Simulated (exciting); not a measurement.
# X-ray absorption near the I L₃ edge of KI, electron and core hole interacting

KI (space group Pm3̄m, No. 221), a = 4.291 Å. The absorbing I atom has eight K at 3.72 Å and six I at 4.29 Å as nearest neighbours. The I L₃ edge comes from the Bethe–Salpeter equation on LDA bands in exciting, an all-electron program, with 33 empty bands on 3 × 3 × 3 k-points and a Lorentzian half width of 1.54 eV. The curves differ in how much of the interaction between the excited electron and the core hole they keep.

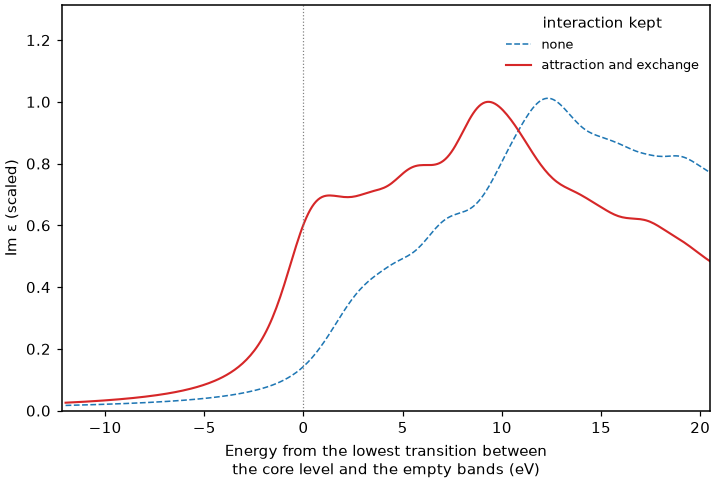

In the range drawn the curve without any interaction is highest at 12.3 eV, the one with the full interaction at 9.3 eV. Of the absorption drawn, the part below 3 eV rises from 9 to 22 %: the attraction between the electron and the hole moves weight down. The first bright line lies 0.6 eV below the plot's zero: there the electron is bound to the core hole, though the broadening merges the line with its neighbours. On 27 k-points such energies aren't converged. Fine structure above the first lines is partly a ripple of the mesh. The computed onset is no measured edge energy, so only energy differences are shown. KI normally takes another structure (Fm3̄m).

Measured cost of this study's runs, whether or not they are used above (exciting, LDA, LAPW, KI, 2 atoms, k-mesh 3×3×3), on shared hosts:

| run | empty bands | hardware | runs | wall time |
| --- | --- | --- | --- | --- |
| SCF | – | 4 MPI ranks of Intel Xeon at 2.70GHz | 2 | 21 to 22 s each |
| core-level BSE | 33 | 4 MPI ranks of Intel Xeon at 2.70GHz | 1 | 11 min |
| independent-particle core spectrum, from stored matrix elements | 33 | 4 threads of Intel Xeon at 2.70GHz | 1 | 3 s |

Each time is that of one step. Some steps read the files of earlier runs, which need not all be listed here.
